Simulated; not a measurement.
# ZrNi: magnetic order and moments

This session on ZrNi sets out to make a base run at the listed cell, then find which magnetic order is lowest.

Method: DFT PBE, scalar-relativistic, plane waves, PAW for the base; runs at other levels say so in their headings and inputs.

## Step 1: Starting point

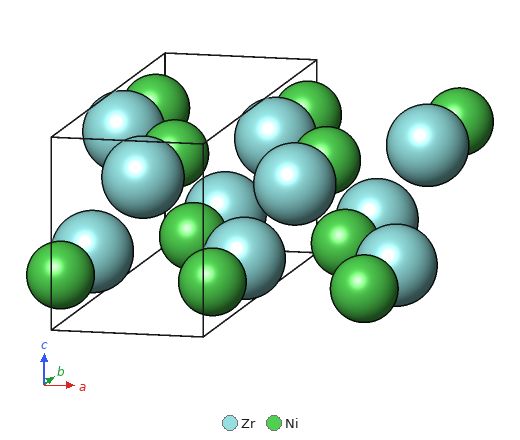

The starting structure, seen slightly off an axis (zirconium light teal, nickel green). 2×1×1 cells are drawn. The cell drawn here is the conventional one.

As a file:

```
Zr Ni
1.0
     1.63400   -4.96850    0.00000
     1.63400    4.96850    0.00000
     0.00000    0.00000    4.10100
Zr Ni
2 2
Direct
  0.63910 0.36090 0.25000
  0.36090 0.63910 0.75000
  0.91830 0.08170 0.25000
  0.08170 0.91830 0.75000
```

Source of the structure: the Crystallography Open Database. It is taken as it stands there.

## Step 2: Quick check of gap, pressure and forces

input.yaml

```yaml
crystal:
  lattice:
    - [1.634, -4.9685, 0.0]
    - [1.634, 4.9685, 0.0]
    - [0.0, 0.0, 4.101]
  atoms:
    - { symbol: Zr, position: [0.6391, 0.3609, 0.25] }
    - { symbol: Zr, position: [0.3609, 0.6391, 0.75] }
    - { symbol: Ni, position: [0.9183, 0.0817, 0.25], spin: 2.0 }
    - { symbol: Ni, position: [0.0817, 0.9183, 0.75], spin: 2.0 }
basis:
  ecutwfc: 420
kpoints:
  mp_grid: { grid: [6, 6, 4] }
hamiltonian:
  xc: pbe
scf:
  occupations: { method: gaussian, width: 0.1 }
output:
  forces: true
  stress: true
  eigenvalues: true
  populations: true
magnetization:
  spin_polarized: true
```

Started as:

```sh
$ dft run input.yaml --threads 1 --pin off --max-ram 2560MiB --backend cpu --events-out ev --progress --plain --runs-dir out
```

Log, shortened:

```text
Warning: RAYON_NUM_THREADS=1 ignored (pool sized by the plan → 1); use --threads N
[...]
Pseudopotentials: kind: paw
Pseudopotential: Zr, paw, valence charge 12, recommended cutoff 420 eV (normal), Zr.paw
Pseudopotential: Ni, paw, valence charge 18, recommended cutoff 420 eV (normal), Ni.paw
Functional definition: PBE
[...]
Crystal: 4 atoms, lattice volume = 66.588 Å³
Basis set: ecut = 420 eV, 1301 PW (Γ), exchange–correlation on 72×72×60 points (8 copies of the dense FFT grid, shifted against one another)
Bands: 39, of which v1, the nominal top of the filled ones, is band 30 counted from 1 (29 counted from 0)
Symmetry: 8 space group operations
Space group: Cmcm (ITA 63), of the structure as read, at distance tolerance 4.1e-5 Å
Magnetic group: BNS 63.457 (UNI 555), of the structure as read, at distance tolerance 4.1e-5 Å
k-points: 39 of 144
[...]
Starting moments: Σ|m| = 4 μB on 2 of 4 sites
[...]
SCF iter   1: F=—  HF=-20048.366680 eV  |F-HF|=—  |Δ(HF+E_count)|=         —  Δρ=1.55e-1 (↑1.55e-1 ↓1.31e-1)  dr2=1.72e0  dr2_m=1.22e1  M=0.249 μB ∫|m|=0.692 μB  β_m=0.30  ethr=2.85e-3  ⟨swp⟩=1.0  Hψ=13360  notcnv=0
[...]
spin=Collinear: Kerker preconditioning applied to the charge; magnetization (m = ρ↑ − ρ↓) channel mixes plain (no charge-response kernel on spin).
[...]
SCF iter  13: F=-20049.041398 eV  HF=-20049.041398 eV  |F-HF|=6.26e-10  |Δ(HF+E_count)|=  1.31e-10  Δρ=5.74e-7 (↑5.74e-7 ↓5.04e-7)  dr2=6.73e-10  dr2_m=3.07e-12  M=-0.000 μB ∫|m|=0.000 μB  ethr=1.00e-12  ⟨swp⟩=6.9  Hψ=10372  notcnv=0
[...]
WARN: the starting moments were not kept: the SCF closed with an absolute magnetisation of 7.2e-6 μB, where they sum to 4 μB in size (2 sites). That is at most 0.1 of that sum. Measured as dr2_m measures the in/out step, that magnetisation stands 5.0e-12 eV from none, at or under the [...]
SCF converged after 13 iterations
Magnetization: -0.0000 μB (30.0000 up, 30.0000 down)
Absolute magnetization: 0.0000 μB (∫|ρ↑−ρ↓|, with the PAW one-centre terms)
Spin contamination: 0.0000 ħ² per cell (⟨S²⟩ above its minimum at these occupations)
Per-site moments (μB) at R_I (Å): [(-1.1070648088271872e-6, 1.1068416524486997), (-1.1070648086851245e-6, 1.1068416524486997), (5.53884269053776e-7, 1.0789040427330434), (5.538842690698265e-7, 1.0789040427330434)]
Free energy (F): -20049.041398 eV
[...]
E sigma→0 (E₀):  -20049.034170 eV
Entropy (-TS):   -0.014456 eV (-3.614 meV/atom)
Fermi energy:    15.800782 eV
[...]
--- Forces (eV/Å), atoms counted from 1 ---
  atom   1  Zr     0.00000000    -0.03941800     0.00000000
  atom   2  Zr    -0.00000000     0.03941800    -0.00000000
  atom   3  Ni     0.00000000     0.09452876     0.00000000
  atom   4  Ni    -0.00000000    -0.09452876    -0.00000000
[...]
--- Stress (GPa, compression-positive) ---
        1.601997      -0.000000      -0.000000
       -0.000000       1.531641      -0.000000
       -0.000000      -0.000000       0.733222
  P = ⅓ Tr σ = 1.2890 GPa (12.890 kbar)
--- Band table (eV; the first three rows and the last of 78) ---
[...]
--- Löwdin populations: 4 sites ---
  site symbol       q [e]    m [muB]
     0     Zr     12.0009    -0.0000
     1     Zr     12.0009    -0.0000
     2     Ni     17.7281     0.0000
     3     Ni     17.7281     0.0000
  spilling = 0.009032 (of n_electrons = 60.000000)
```

It took 7.9 s on 1 thread of AMD EPYC 9R45 (Zen 5), shared host; peak memory 0.52 GiB.

By site:

```tsv
atom	Löwdin electrons
Zr1	12.00
Zr2	12.00
Ni3	17.73
Ni4	17.73
```

The Löwdin counts miss 0.54 of the 60 electrons, which the atomic orbitals do not span, so they are no charges.

The probe gives pressure 1.3 GPa, largest force 0.09 eV/Å, gap on this mesh none (metal). By this gap the next run takes a mesh of 14×14×10.

## Step 3: Base run on a denser mesh

input.yaml

```yaml
crystal:
  lattice:
    - [1.634, -4.9685, 0.0]
    - [1.634, 4.9685, 0.0]
    - [0.0, 0.0, 4.101]
  atoms:
    - { symbol: Zr, position: [0.6391, 0.3609, 0.25] }
    - { symbol: Zr, position: [0.3609, 0.6391, 0.75] }
    - { symbol: Ni, position: [0.9183, 0.0817, 0.25] }
    - { symbol: Ni, position: [0.0817, 0.9183, 0.75] }
basis:
  ecutwfc: 420
kpoints:
  mp_grid: { grid: [14, 14, 10] }
hamiltonian:
  xc: pbe
scf:
  occupations: { method: gaussian, width: 0.1 }
output:
  forces: true
  stress: true
  eigenvalues: true
  populations: true
```

Started as:

```sh
$ dft run input.yaml --threads 1 --pin off --max-ram 2560MiB --backend cpu --events-out ev --progress --plain --runs-dir out
```

Log, shortened:

```text
Warning: RAYON_NUM_THREADS=1 ignored (pool sized by the plan → 1); use --threads N
[...]
Pseudopotentials: kind: paw
Pseudopotential: Zr, paw, valence charge 12, recommended cutoff 420 eV (normal), Zr.paw
Pseudopotential: Ni, paw, valence charge 18, recommended cutoff 420 eV (normal), Ni.paw
Functional definition: PBE
[...]
Crystal: 4 atoms, lattice volume = 66.588 Å³
Basis set: ecut = 420 eV, 1301 PW (Γ), exchange–correlation on 72×72×60 points (8 copies of the dense FFT grid, shifted against one another)
Bands: 36, of which v1, the nominal top of the filled ones, is band 30 counted from 1 (29 counted from 0)
Symmetry: 8 space group operations
Space group: Cmcm (ITA 63), of the structure as read, at distance tolerance 4.1e-5 Å
k-points: 342 of 1960
[...]
SCF iter   1: F=—  HF=-20049.023686 eV  |F-HF|=—  |Δ(HF+E_count)|=         —  Δρ=6.54e-3  dr2=1.78e-2  ethr=1.77e-3  ⟨swp⟩=4.5  Hψ=38748  notcnv=0
[...]
SCF converged after 7 iterations
Free energy (F): -20049.021314 eV
[...]
E sigma→0 (E₀):  -20049.015258 eV
Entropy (-TS):   -0.012112 eV (-3.028 meV/atom)
Fermi energy:    15.803382 eV
[...]
--- Forces (eV/Å), atoms counted from 1 ---
  atom   1  Zr    -0.00000000    -0.01339440     0.00000000
  atom   2  Zr     0.00000000     0.01339440    -0.00000000
  atom   3  Ni     0.00000000     0.10725603     0.00000000
  atom   4  Ni    -0.00000000    -0.10725603    -0.00000000
[...]
--- Stress (GPa, compression-positive) ---
        1.691732      -0.000000       0.000000
       -0.000000       1.528375      -0.000000
        0.000000      -0.000000       0.649963
  P = ⅓ Tr σ = 1.2900 GPa (12.900 kbar)
--- Band table (eV; the first three rows and the last of 342) ---
[...]
--- Löwdin populations: 4 sites ---
  site symbol       q [e]
     0     Zr     12.0012
     1     Zr     12.0012
     2     Ni     17.7264
     3     Ni     17.7264
  spilling = 0.009081 (of n_electrons = 60.000000)
```

It took 17 s on 1 thread of AMD EPYC 9R45 (Zen 5), shared host; peak memory 0.8 GiB.

By site:

```tsv
atom	Löwdin electrons
Zr1	12.00
Zr2	12.00
Ni3	17.73
Ni4	17.73
```

The Löwdin counts miss 0.54 of the 60 electrons, which the atomic orbitals do not span, so they are no charges.

Result: -5012.2538 eV/atom at zero smearing, pressure 1.29 GPa, largest force 0.107 eV/Å and no gap on the mesh.

## Step 4: Start: large parallel starting moments

input.yaml, as its differences from that of step 3:

```diff
@@ -8,4 +8,4 @@
     - { symbol: Zr, position: [0.3609, 0.6391, 0.75] }
-    - { symbol: Ni, position: [0.9183, 0.0817, 0.25] }
-    - { symbol: Ni, position: [0.0817, 0.9183, 0.75] }
+    - { symbol: Ni, position: [0.9183, 0.0817, 0.25], spin: 3.5 }
+    - { symbol: Ni, position: [0.0817, 0.9183, 0.75], spin: 3.5 }
 basis:
@@ -18,2 +18,3 @@
   occupations: { method: gaussian, width: 0.1 }
+  lower_state_search: "off"
 output:
@@ -23 +24,3 @@
   populations: true
+magnetization:
+  spin_polarized: true
```

Started as:

```sh
$ dft run input.yaml --threads 1 --pin off --max-ram 2560MiB --backend cpu --events-out ev --progress --plain --runs-dir out
```

Log, shortened:

```text
Warning: RAYON_NUM_THREADS=1 ignored (pool sized by the plan → 1); use --threads N
[...]
Pseudopotentials: kind: paw
Pseudopotential: Zr, paw, valence charge 12, recommended cutoff 420 eV (normal), Zr.paw
Pseudopotential: Ni, paw, valence charge 18, recommended cutoff 420 eV (normal), Ni.paw
Functional definition: PBE
[...]
Crystal: 4 atoms, lattice volume = 66.588 Å³
Basis set: ecut = 420 eV, 1301 PW (Γ), exchange–correlation on 72×72×60 points (8 copies of the dense FFT grid, shifted against one another)
Bands: 41, of which v1, the nominal top of the filled ones, is band 30 counted from 1 (29 counted from 0)
Symmetry: 8 space group operations
Space group: Cmcm (ITA 63), of the structure as read, at distance tolerance 4.1e-5 Å
Magnetic group: BNS 63.457 (UNI 555), of the structure as read, at distance tolerance 4.1e-5 Å
k-points: 342 of 1960
[...]
Starting moments: Σ|m| = 7 μB on 2 of 4 sites
[...]
WARN: the starting moments were not kept: the SCF closed with an absolute magnetisation of 1.0e-5 μB, where they sum to 7 μB in size (2 sites). That is at most 0.1 of that sum. Measured as dr2_m measures the in/out step, that magnetisation stands 9.4e-12 eV from none, at or under the [...]
Per-site moments (μB) at R_I (Å): [(-2.6849560866624616e-7, 1.1068416524486997), (-2.684956086854512e-7, 1.1068416524486997), (-6.054727205009117e-7, 1.0789040427330434), (-6.054727203761584e-7, 1.0789040427330434)]
Free energy (F): -20049.021314 eV
[...]
E sigma→0 (E₀):  -20049.015258 eV
Entropy (-TS):   -0.012112 eV (-3.028 meV/atom)
Fermi energy:    15.803385 eV
[...]
--- Forces (eV/Å), atoms counted from 1 ---
  atom   1  Zr    -0.00000000    -0.01345262     0.00000000
  atom   2  Zr     0.00000000     0.01345262    -0.00000000
  atom   3  Ni     0.00000000     0.10728369     0.00000000
  atom   4  Ni    -0.00000000    -0.10728369    -0.00000000
[...]
--- Stress (GPa, compression-positive) ---
        1.691677      -0.000000       0.000000
       -0.000000       1.528348      -0.000000
        0.000000      -0.000000       0.649805
  P = ⅓ Tr σ = 1.2899 GPa (12.899 kbar)
--- Band table (eV; the first three rows and the last of 684) ---
[...]
--- Löwdin populations: 4 sites ---
  site symbol       q [e]    m [muB]
     0     Zr     12.0012    -0.0000
     1     Zr     12.0012    -0.0000
     2     Ni     17.7264    -0.0000
     3     Ni     17.7264    -0.0000
  spilling = 0.009081 (of n_electrons = 60.000000)
```

Run time: 81 s. Hardware: 1 thread of AMD EPYC 9R45 (Zen 5), shared host; peak memory 1.3 GiB.

Result: -5012.2538 eV/atom at zero smearing, pressure 1.29 GPa, largest force 0.107 eV/Å and no gap on the mesh. The moments have vanished. The log warns that the starting moments were lost.

(Continued in part 2 of 2.)
